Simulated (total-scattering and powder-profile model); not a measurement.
# How small crystallites broaden the lines of Cu₂Se

Cu₂Se (space group Pmn2₁, No. 31); a = 4.138 Å, b = 6.014 Å and c = 4.072 Å (computed by DFT). The lines were simulated for Co Kα₁ and Kα₂ radiation with everything equal but the crystallites: large ones, ones of 30 nm and 12 nm, and ones with a microstrain of 0.1 %. The left panel shows the shape that the simulation gives one line, without its neighbours; the right one shows the widths of all lines. All widths are those of the Kα₁ line alone; the Kα₂ line beside it widens the peak that is measured.

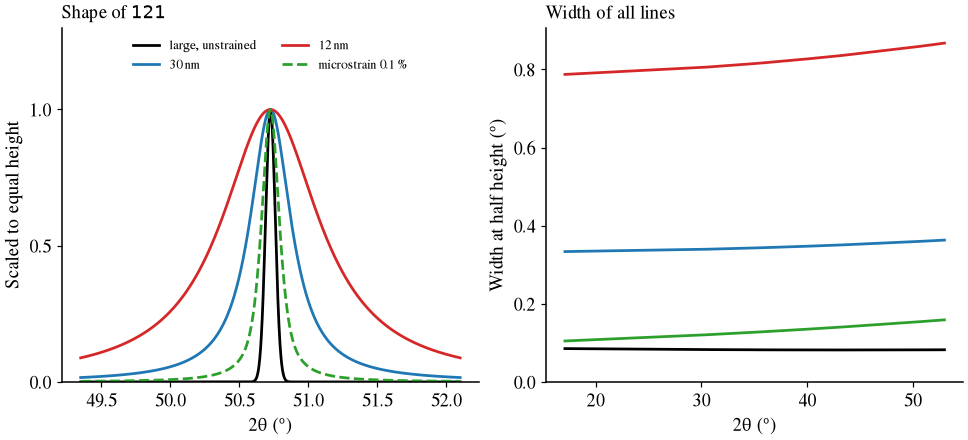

(121) at 50.7° is 0.082° wide for large, unstrained crystallites, which is the instrument's share, and 0.859° for crystallites of 12 nm. Scherrer's formula D = 0.9λ/(β cos θ), with the difference of 0.777° as β, gives 13.1 nm against the 12 nm put in; the two widths don't simply add, since the instrument's part is Gaussian and that of the size Lorentzian. Microstrain, a spread of the lattice constants, broadens lines by 4ε tan θ and so acts most at high angles (0.105° to 0.159° wide over this range at 0.1 %), while the size broadens them by 1/cos θ, nearly evenly at low angles. That difference tells the two apart. Whether Cu₂Se takes this structure at room conditions isn't tested here.
